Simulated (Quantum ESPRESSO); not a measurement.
# Sb K-edge XANES of NdSb (P4/mmm), part 3 of 4

What does one-electron theory with a core hole give for the Sb K edge of NdSb (P4/mmm)?

Quantum ESPRESSO 7.5; X-ray absorption near-edge structure, plane-wave PAW PBE, one-electron final states by a Lanczos continued fraction.

So far. Step 3 (Spectrum without a core hole, Sb atom 2): Main maxima below 30 eV (height): 8.6 eV (1.10) and 19.4 eV (1.07). A K edge sees empty p states on the absorber. Step 7 (Spectrum with XCH, Sb atom 2): Main maxima below 30 eV (height): 7.3 eV (1.08). 

## Step 9: Supercell with FCH, Sb atom 2

Level of this step: plane-wave PAW DFT, PBE, scalar-relativistic, self-consistent field (Quantum ESPRESSO).

The holes are 6.2 Å apart. The excited electron is left out and a uniform background balances the charge.

Changed against the first core-hole run: core hole to FCH.

Contents of scf.in:

```
&control
   calculation='scf', prefix='x', pseudo_dir='../pp', outdir='tmp', tprnfor=.true.
/
&system
   ibrav=0, nat=8, ntyp=3, nbnd=39
   ecutwfc=40, ecutrho=230
   occupations='smearing', smearing='mv', degauss=0.015
   tot_charge=1
/
&electrons
   conv_thr=8.0e-08, electron_maxstep=120
   mixing_beta=0.5
/
ATOMIC_SPECIES
Nd 1.0 Nd.pbe-spdn-kjpaw.UPF
Sb0 1.0 Sb.pbe-n-kjpaw-1sch.UPF
Sb 1.0 Sb.pbe-n-kjpaw.UPF
CELL_PARAMETERS angstrom
  -3.80600000 -3.80600000 -3.12300000
  3.80600000 3.80600000 -3.12300000
  3.80600000 -3.80600000 -3.12300000
ATOMIC_POSITIONS crystal
Nd   0.00000000 0.00000000 0.00000000
Nd   0.50000000 0.50000000 0.00000000
Nd   0.50000000 0.00000000 0.50000000
Nd   0.00000000 0.50000000 0.50000000
Sb0  0.50000000 0.00000000 0.00000000
Sb   0.00000000 0.50000000 0.00000000
Sb   0.00000000 0.00000000 0.50000000
Sb   0.50000000 0.50000000 0.50000000
K_POINTS automatic
5 5 5 0 0 0
```

The run is started by

```console
$ OMP_NUM_THREADS=1 mpirun --oversubscribe --bind-to none -np 4 pw.x -nk 4 -in scf.in > scf.out
```

The program printed:

```text
     [... banner and references ...]
[banner, memory and clock lines left out]
using ibrav=0 with symmetry is DISCOURAGED, use correct ibrav instead

     G-vector sticks info

     bravais-lattice index     =            0
     lattice parameter (alat)  =      11.7596  a.u.
     unit-cell volume          =    1221.1419 (a.u.)^3
     number of atoms/cell      =            8
     number of atomic types    =            3
     number of electrons       =        64.00
     number of Kohn-Sham states=           39
     kinetic-energy cutoff     =      40.0000  Ry
     charge density cutoff     =     230.0000  Ry
     scf convergence threshold =      8.0E-08
     mixing beta               =       0.5000
     number of iterations used =            8  plain     mixing
     Exchange-correlation= SLA  PW   PBX  PBC
                           (   1   4   3   4   0   0   0)

     celldm(1)=  11.759564  celldm(2)=   0.000000  celldm(3)=   0.000000
     celldm(4)=   0.000000  celldm(5)=   0.000000  celldm(6)=   0.000000

     crystal axes: (cart. coord. in units of alat)
               a(1) = (  -0.611613  -0.611613  -0.501857 )
               a(2) = (   0.611613   0.611613  -0.501857 )
               a(3) = (   0.611613  -0.611613  -0.501857 )

     reciprocal axes: (cart. coord. in units 2 pi/alat)
               b(1) = ( -0.817511  0.000000 -0.996301 )
               b(2) = ( -0.000000  0.817511 -0.996301 )
               b(3) = (  0.817511 -0.817511  0.000000 )

     PseudoPot. #1 for Nd:     Pseudo is Projector augmented-wave + core cor, Zval = 11.0

     PseudoPot. #2 for Sb:     Pseudo is Projector augmented-wave + core cor, Zval =  6.0

[...]
estimated scf accuracy    <       0.00000010 Ry

     iteration #  9     ecut=    40.00 Ry     beta= 0.50
     Davidson diagonalization with overlap
     ethr =  1.60E-10,  avg # of iterations =  2.4

     End of self-consistent calculation

          k = 0.0000 0.0000 0.0000 (  5231 PWs)   bands (ev):

   -23.6518 -23.5813 -23.3613 -23.3613  -5.8757  -5.8757  -5.2937  -5.2937
    -5.0473  -4.9556  -4.8046  -4.8046  -4.4852  -4.4098  -3.8105  -3.7295
     1.3309   3.2462   4.5130   5.3105   9.3075  10.4197  10.6763  10.6763
    11.9805  11.9805  12.2219  12.7593  13.1216  13.4205  13.4205  13.5993
    13.5993  14.4598  14.6724  15.1828  15.1828  15.4733  15.4734

     [... bands of 17 further k-points ...]

     the Fermi energy is    13.9719 ev

!    total energy              =   -3359.46193481 Ry
     total all-electron energy =   -126596.110831 Ry
     estimated scf accuracy    <       0.00000004 Ry
     smearing contrib. (-TS)   =       0.00034373 Ry
     internal energy E=F+TS    =   -3359.46227854 Ry

     The total energy is F=E-TS. E is the sum of the following terms:
     one-electron contribution =      16.07819737 Ry
     hartree contribution      =      34.09648035 Ry
     xc contribution           =    -324.52930615 Ry
     ewald contribution        =    -304.44995053 Ry
     one-center paw contrib.   =   -2780.65769958 Ry

     convergence has been achieved in   9 iterations

     Forces acting on atoms (cartesian axes, Ry/au):

     atom    1 type  1   force =    -0.00000000    0.00000000   -0.00000000
     atom    2 type  1   force =    -0.00000000    0.00000000    0.00000000
     atom    3 type  1   force =     0.00000000    0.00000000   -0.00000000
[...]
atom    7 type  3   force =     0.00000000    0.00000000    0.00000000
     atom    8 type  3   force =     0.00000000   -0.00000000   -0.00000000

     Total force =     0.000000     Total SCF correction =     0.000000

     XML data file, charge density, pseudopotentials, collected wavefunctions
```

Wall time 30 s (4 MPI ranks of AMD EPYC 9R14 (Zen 4), shared host); peak memory 0.18 GiB.

Energy with the hole: -1722427.835 eV, cores included.

## Step 10: Spectrum with FCH, Sb atom 2

Changed against the first core-hole run: core hole to FCH.

Contents of xspectra.in:

```
&input_xspectra
   calculation='xanes_dipole', edge='K'
   prefix='x', outdir='tmp', xiabs=2, xe0=13.9719
   xonly_plot=.false., x_save_file='xanes.sav'
   xniter=3000, xcheck_conv=20, xerror=0.005
   xcoordcrys=.false., xepsilon(1)=1, xepsilon(2)=0, xepsilon(3)=0
/
&plot
   xnepoint=501, xemin=-10, xemax=70, terminator=.true., cut_occ_states=.true.
   xgamma=0.4
/
&pseudos
   filecore='../Sb.wfc'
/
&cut_occ
   cut_desmooth=0.1, cut_stepl=0.05, cut_stepu=0.05, cut_ierror=1e-5
/
5 5 5 0 0 0
```

The run is started by

```console
$ OMP_NUM_THREADS=1 mpirun --oversubscribe --bind-to none -np 4 xspectra.x -nk 4 -in xspectra.in > xspectra.out
```

The program printed:

```text
     [... banner and references ...]
Reading input_file

     calculation: xanes_dipole

     xepsilon  [cartesian coordinates]:   1.000000   0.000000   0.000000

     xonly_plot: FALSE
        => complete calculation: Lanczos + spectrum plot

     filecore (core-wavefunction file): ../Sb.wfc

     main plot parameters:
        cut_occ_states: TRUE
        gamma_mode:  constant
        -> using xgamma [eV]:  0.40
        xemin [eV]: -10.00
        xemax [eV]:  70.00
        xnepoint:  501
        xe0 [eV]:  13.971900 (energy zero read in input file)

[...]
x_save_file name:
     ->  xanes.sav
     x_save_file version:  2

     ... End STEP 1 ...

     ... Begin STEP 2 ...

     The spectrum is calculated using the following parameters:
        xe0 [eV]:   13.9719
        the occupied states are elimintate from the spectrum
        xemin [eV]: -10.00
        xemax [eV]:  70.00
        xnepoint:  501
        constant broadening parameter [eV]:    0.400
        Core level energy [eV]: -0.3049E+05
         (from electron binding energy of neutral atoms in X-ray data booklet)

     Cross-section successfully written in xanes.dat

     ... End STEP 2 ...

                                END JOB XSpectra
```

Wall time 3 min (4 MPI ranks); peak memory 0.13 GiB; 12 min of CPU time.

```
E (eV)  first run  this run
  -2.0       0.46      0.44
  -1.0       0.54      0.53
   0.0       0.63      0.62
   1.0       0.72      0.71
   2.0       0.81      0.80
   3.0       0.90      0.89
   4.0       0.97      0.96
   5.0       1.03      1.02
   6.0       1.06      1.06
   7.0       1.08      1.08
   8.0       1.08      1.08
   9.0       1.07      1.07
  10.0       1.05      1.06
  11.0       1.04      1.05
  12.0       1.04      1.04
  13.0       1.04      1.04
  14.0       1.04      1.04
  15.0       1.04      1.04
  16.0       1.05      1.05
  17.0       1.05      1.05
  18.0       1.05      1.05
  19.0       1.05      1.05
  20.0       1.04      1.05
  21.0       1.03      1.04
  22.0       1.03      1.03
  23.0       1.02      1.02
  24.0       1.01      1.01
  25.0       1.00      1.01
  26.0       1.00      1.00
  27.0       1.00      1.00
  28.0       1.00      1.00
  29.0       1.00      1.00
  30.0       0.99      1.00
  31.0       0.99      0.99
  32.0       0.99      0.99
```

The scaled spectrum changes by 1 % r.m.s. The highest intensity below 24 eV goes from 7.3 eV (1.08) to 7.4 eV (1.09).

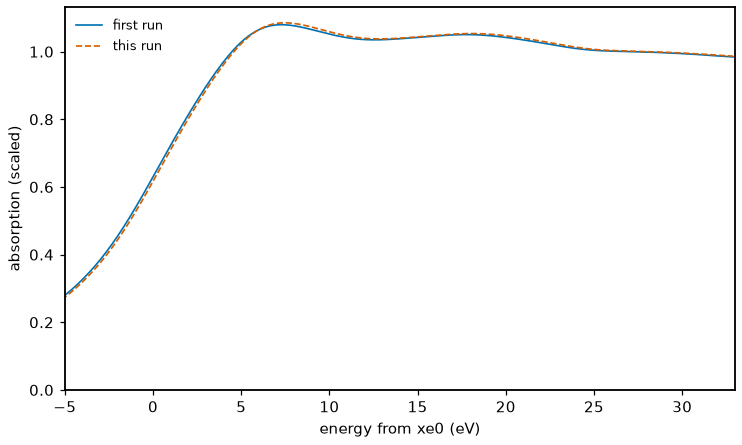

The effect of the change (core hole to FCH).

The photon energy of the zero moves by -0.10 eV.

## Step 11: The atom with a core hole

The transition-state run needs a data set with half a core electron removed.

Contents of Sb.pbe-n-kjpaw-1shch.ld1.in:

```
&input
   title='Sb', zed=51., rel=1, iswitch=3, dft='PBE',
   config='1s1.5 2s2 2p6 3s2 3p6 3d10 4s2 4p6 5s2 5p3.5 4d10 5d-1'
/
&inputp
   file_pseudopw='Sb.pbe-n-kjpaw-1shch.UPF', author='',
   lpaw=.true.,
   pseudotype=3,
   lloc=-1,
   rcloc=2.1,
   which_augfun='PSQ',
   rmatch_augfun_nc=.true.,
   nlcc=.true.,
   new_core_ps=.true.,
   rcore=2.0,
   tm=.true.,
   zval=5.5,
   lgipaw_reconstruction=.true., use_paw_as_gipaw=.true.
/
6
5S  1  0  2.00  0.00  1.70  2.10  0.0
5S  1  0  0.00  6.30  1.70  2.10  0.0
5P  2  1  3.50  0.00  1.70  2.50  0.0
5P  2  1  0.00  6.30  1.70  2.50  0.0
5D  3  2  0.00  0.50  1.70  2.60  0.0
5D  3  2  0.00  4.30  1.70  2.60  0.0
```

The run is started by

```console
$ ld1.x < Sb.pbe-n-kjpaw-1shch.ld1.in > Sb.pbe-n-kjpaw-1shch.ld1.out
```

The program printed:

```text
     [... banner and references ...]
PAW data will be used for GIPAW calculation
     --------------------------- All-electron run ----------------------------

     Sb
     scalar relativistic calculation

     atomic number is 51.00
     dft =PBE   lsd =0 sic =0 latt =0  beta=0.20 tr2=1.0E-14
     Exchange-correlation= PBE
                           (   1   4   3   4   0   0   0)
     mesh =1243 r(mesh) =  98.80758 a.u. xmin = -7.00 dx = 0.01250
     1 Ry =  13.60569312 eV, c = 137.03599908

     n l     nl                  e(Ry)          e(Ha)          e(eV)
[...]
2 1     5P   1( 3.50)       -0.39694       -0.39694        0.00000

     eps = 1.1E-15  iter =  3

     Etot =  -11843.716198 Ry,   -5921.858099 Ha, -161141.968031 eV
     Etotps =  -331.666658 Ry,    -165.833329 Ha,   -4512.554766 eV

     Ekin =      28.441369 Ry,      14.220684 Ha,     386.964534 eV
     Encl =     -48.247102 Ry,     -24.123551 Ha,    -656.435265 eV
     Ehrt =      10.720386 Ry,       5.360193 Ha,     145.858289 eV
     Ecxc =    -322.581311 Ry,    -161.290655 Ha,   -4388.942323 eV
     (Ecc =      -7.619915 Ry,      -3.809958 Ha,    -103.674225 eV)

     ---------------------- End of pseudopotential test ----------------------
```

It took 1.1 s on 1 MPI rank; peak memory 0.13 GiB.

## Step 12: Supercell with HCH, Sb atom 2

The holes are 6.2 Å apart. Half a hole is Slater's transition state, a compromise that weakens the attraction.

Changed against the first core-hole run: core hole from full to half.

Changes to scf.in since step 9:

```diff
@@ -7,3 +7,3 @@
    occupations='smearing', smearing='mv', degauss=0.015
-   tot_charge=1
+   tot_charge=0.5
 /
@@ -15,3 +15,3 @@
 Nd 1.0 Nd.pbe-spdn-kjpaw.UPF
-Sb0 1.0 Sb.pbe-n-kjpaw-1sch.UPF
+Sb0 1.0 Sb.pbe-n-kjpaw-1shch.UPF
 Sb 1.0 Sb.pbe-n-kjpaw.UPF
```

The run is started by

```console
$ OMP_NUM_THREADS=1 mpirun --oversubscribe --bind-to none -np 4 pw.x -nk 4 -in scf.in > scf.out
```

The program printed:

```text
     [... banner and references ...]
[banner, memory and clock lines left out]
using ibrav=0 with symmetry is DISCOURAGED, use correct ibrav instead

     G-vector sticks info

     bravais-lattice index     =            0
     lattice parameter (alat)  =      11.7596  a.u.
     unit-cell volume          =    1221.1419 (a.u.)^3
     number of atoms/cell      =            8
     number of atomic types    =            3
     number of electrons       =        64.00
     number of Kohn-Sham states=           39
     kinetic-energy cutoff     =      40.0000  Ry
     charge density cutoff     =     230.0000  Ry
     scf convergence threshold =      8.0E-08
     mixing beta               =       0.5000
     number of iterations used =            8  plain     mixing
     Exchange-correlation= SLA  PW   PBX  PBC
                           (   1   4   3   4   0   0   0)

     celldm(1)=  11.759564  celldm(2)=   0.000000  celldm(3)=   0.000000
     celldm(4)=   0.000000  celldm(5)=   0.000000  celldm(6)=   0.000000

     crystal axes: (cart. coord. in units of alat)
               a(1) = (  -0.611613  -0.611613  -0.501857 )
               a(2) = (   0.611613   0.611613  -0.501857 )
               a(3) = (   0.611613  -0.611613  -0.501857 )

     reciprocal axes: (cart. coord. in units 2 pi/alat)
               b(1) = ( -0.817511  0.000000 -0.996301 )
               b(2) = ( -0.000000  0.817511 -0.996301 )
               b(3) = (  0.817511 -0.817511  0.000000 )

     PseudoPot. #1 for Nd:     Pseudo is Projector augmented-wave + core cor, Zval = 11.0

     PseudoPot. #2 for Sb:     Pseudo is Projector augmented-wave + core cor, Zval =  5.5

[...]
estimated scf accuracy    <       0.00000009 Ry

     iteration #  9     ecut=    40.00 Ry     beta= 0.50
     Davidson diagonalization with overlap
     ethr =  1.45E-10,  avg # of iterations =  2.5

     End of self-consistent calculation

          k = 0.0000 0.0000 0.0000 (  5231 PWs)   bands (ev):

   -23.7355 -23.6647 -23.4445 -23.4445  -5.9589  -5.9589  -5.3848  -5.3848
    -5.1156  -5.0722  -4.8996  -4.8996  -4.5568  -4.5213  -3.8933  -3.8126
     2.0007   3.2126   4.6203   5.1129   9.6884  10.1991  10.9988  10.9988
    11.9474  11.9474  12.1168  12.6678  13.0367  13.3300  13.3300  13.6246
    13.6246  14.4315  14.5343  15.1513  15.1513  15.3918  15.3918

     [... bands of 17 further k-points ...]

     the Fermi energy is    13.8919 ev

!    total energy              =   -3373.03702566 Ry
     total all-electron energy =   -127727.237373 Ry
     estimated scf accuracy    <       0.00000003 Ry
     smearing contrib. (-TS)   =       0.00072901 Ry
     internal energy E=F+TS    =   -3373.03775467 Ry

     The total energy is F=E-TS. E is the sum of the following terms:
     one-electron contribution =      15.37903452 Ry
     hartree contribution      =      34.35183894 Ry
     xc contribution           =    -325.41240225 Ry
     ewald contribution        =    -300.80677534 Ry
     one-center paw contrib.   =   -2796.54945055 Ry

     convergence has been achieved in   9 iterations

     Forces acting on atoms (cartesian axes, Ry/au):

     atom    1 type  1   force =     0.00000000   -0.00000000   -0.00000000
     atom    2 type  1   force =     0.00000000   -0.00000000    0.00000000
     atom    3 type  1   force =    -0.00000000   -0.00000000    0.00000000
[...]
atom    7 type  3   force =    -0.00000000    0.00000000   -0.00000000
     atom    8 type  3   force =     0.00000000   -0.00000000    0.00000000

     Total force =     0.000000     Total SCF correction =     0.000000

     XML data file, charge density, pseudopotentials, collected wavefunctions
```

The job ended after 24 s (4 MPI ranks; peak memory 0.18 GiB).

Energy with the hole: -1737817.595 eV, cores included.

## Step 13: Spectrum with HCH, Sb atom 2

Changed against the first core-hole run: core hole from full to half.

Changes to xspectra.in since step 10:

```diff
@@ -2,3 +2,3 @@
    calculation='xanes_dipole', edge='K'
-   prefix='x', outdir='tmp', xiabs=2, xe0=13.9719
+   prefix='x', outdir='tmp', xiabs=2, xe0=13.8919
    xonly_plot=.false., x_save_file='xanes.sav'
```

The run is started by

```console
$ OMP_NUM_THREADS=1 mpirun --oversubscribe --bind-to none -np 4 xspectra.x -nk 4 -in xspectra.in > xspectra.out
```

The program printed:

```text
     [... banner and references ...]
Reading input_file

     calculation: xanes_dipole

     xepsilon  [cartesian coordinates]:   1.000000   0.000000   0.000000

     xonly_plot: FALSE
        => complete calculation: Lanczos + spectrum plot

     filecore (core-wavefunction file): ../Sb.wfc

     main plot parameters:
        cut_occ_states: TRUE
        gamma_mode:  constant
        -> using xgamma [eV]:  0.40
        xemin [eV]: -10.00
        xemax [eV]:  70.00
        xnepoint:  501
        xe0 [eV]:  13.891900 (energy zero read in input file)

[...]
x_save_file name:
     ->  xanes.sav
     x_save_file version:  2

     ... End STEP 1 ...

     ... Begin STEP 2 ...

     The spectrum is calculated using the following parameters:
        xe0 [eV]:   13.8919
        the occupied states are elimintate from the spectrum
        xemin [eV]: -10.00
        xemax [eV]:  70.00
        xnepoint:  501
        constant broadening parameter [eV]:    0.400
        Core level energy [eV]: -0.3049E+05
         (from electron binding energy of neutral atoms in X-ray data booklet)

     Cross-section successfully written in xanes.dat

     ... End STEP 2 ...

                                END JOB XSpectra
```

The job ended after 2.1 min (4 MPI ranks; peak memory 0.13 GiB; 8.3 min of CPU time).

| E (eV) | first run | this run |
| --- | --- | --- |
| -2.0 | 0.46 | 0.43 |
| -1.0 | 0.54 | 0.51 |
| 0.0 | 0.63 | 0.60 |
| 1.0 | 0.72 | 0.69 |
| 2.0 | 0.81 | 0.78 |
| 3.0 | 0.90 | 0.86 |
| 4.0 | 0.97 | 0.94 |
| 5.0 | 1.03 | 1.01 |
| 6.0 | 1.06 | 1.06 |
| 7.0 | 1.08 | 1.08 |
| 8.0 | 1.08 | 1.09 |
| 9.0 | 1.07 | 1.09 |
| 10.0 | 1.05 | 1.08 |
| 11.0 | 1.04 | 1.06 |
| 12.0 | 1.04 | 1.05 |
| 13.0 | 1.04 | 1.05 |
| 14.0 | 1.04 | 1.05 |
| 15.0 | 1.04 | 1.05 |
| 16.0 | 1.05 | 1.05 |
| 17.0 | 1.05 | 1.06 |
| 18.0 | 1.05 | 1.06 |
| 19.0 | 1.05 | 1.06 |
| 20.0 | 1.04 | 1.06 |
| 21.0 | 1.03 | 1.05 |
| 22.0 | 1.03 | 1.04 |
| 23.0 | 1.02 | 1.03 |
| 24.0 | 1.01 | 1.02 |
| 25.0 | 1.00 | 1.01 |
| 26.0 | 1.00 | 1.01 |
| 27.0 | 1.00 | 1.01 |
| 28.0 | 1.00 | 1.00 |
| 29.0 | 1.00 | 1.00 |
| 30.0 | 0.99 | 1.00 |
| 31.0 | 0.99 | 0.99 |
| 32.0 | 0.99 | 0.99 |

The scaled spectrum changes by 2 % r.m.s. The highest intensity below 24 eV goes from 7.3 eV (1.08) to 8.1 eV (1.09).

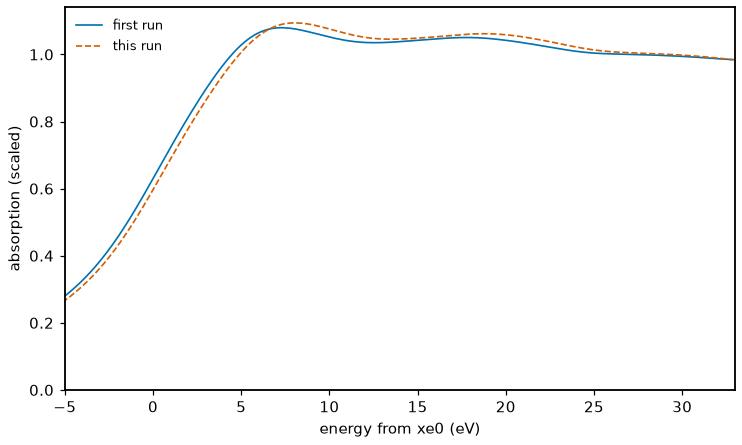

The effect of the change (core hole from full to half).

## Step 14: Supercell without a hole, the energy reference

The cell and mesh change for the next run, so it gets a reference energy of its own.

Contents of scf.in:

```
&control
   calculation='scf', prefix='x', pseudo_dir='../pp', outdir='tmp', tprnfor=.true.
/
&system
   ibrav=0, nat=4, ntyp=2, nbnd=20
   ecutwfc=40, ecutrho=230
   occupations='smearing', smearing='mv', degauss=0.015
/
&electrons
   conv_thr=4.0e-08, electron_maxstep=120
   mixing_beta=0.5
/
ATOMIC_SPECIES
Nd 1.0 Nd.pbe-spdn-kjpaw.UPF
Sb 1.0 Sb.pbe-n-kjpaw.UPF
CELL_PARAMETERS angstrom
  3.80600000 0.00000000 3.12300000
  0.00000000 3.80600000 3.12300000
  -3.80600000 0.00000000 3.12300000
ATOMIC_POSITIONS crystal
Nd   0.00000000 0.00000000 0.00000000
Nd   0.50000000 0.00000000 0.50000000
Sb   0.25000000 0.50000000 0.75000000
Sb   0.75000000 0.50000000 0.25000000
K_POINTS automatic
7 7 7 0 0 0
```

The run is started by

```console
$ OMP_NUM_THREADS=1 mpirun --oversubscribe --bind-to none -np 4 pw.x -nk 4 -in scf.in > scf.out
```

The program printed:

```text
     [... banner and references ...]
[banner, memory and clock lines left out]
Found identity + ( -0.5000  0.0000 -0.5000) symmetry
     This is a supercell, fractional translations are disabled
     using ibrav=0 with symmetry is DISCOURAGED, use correct ibrav instead

     G-vector sticks info

     bravais-lattice index     =            0
     lattice parameter (alat)  =       9.3037  a.u.
     unit-cell volume          =     610.5710 (a.u.)^3
[...]
convergence has been achieved in   9 iterations

     Forces acting on atoms (cartesian axes, Ry/au):

     atom    1 type  1   force =     0.00000000    0.00000000   -0.00000000
     atom    2 type  1   force =     0.00000000    0.00000000    0.00000000
     atom    3 type  2   force =    -0.00000000   -0.00000000   -0.00000000
     atom    4 type  2   force =     0.00000000    0.00000000    0.00000000

     Total force =     0.000000     Total SCF correction =     0.000000

     XML data file, charge density, pseudopotentials, collected wavefunctions
[key lines of the parts left out:]
!    total energy              =   -1694.11282156 Ry
the Fermi energy is    13.9010 ev
```

The job ended after 10 s (4 MPI ranks; peak memory 0.11 GiB).

Reference energy: -876519.050 eV with the cores included.

[end of part 3 of 4]

[Banner, clock and machine lines of the logs are left out without a mark of their own.]

[Logs are printed without paths, hosts, clocks, repeated set-up lines and the standing remarks that a program may print on its own settings, such as how far it seeks lower states.]

[Hosts, paths, dates, database ids (printed as entryN), source tags and the programs' standing remarks are cut or masked in the printed files.]

[Lists of maxima count a maximum above −3 eV only where it reaches 4 % of the highest in the window and stands out from its surroundings by 2 % of it (1.5 % where it reaches 55 %); shoulders and weaker maxima are passed over, and of the rest the first, up to two pre-edge ones and the few strongest are named.]
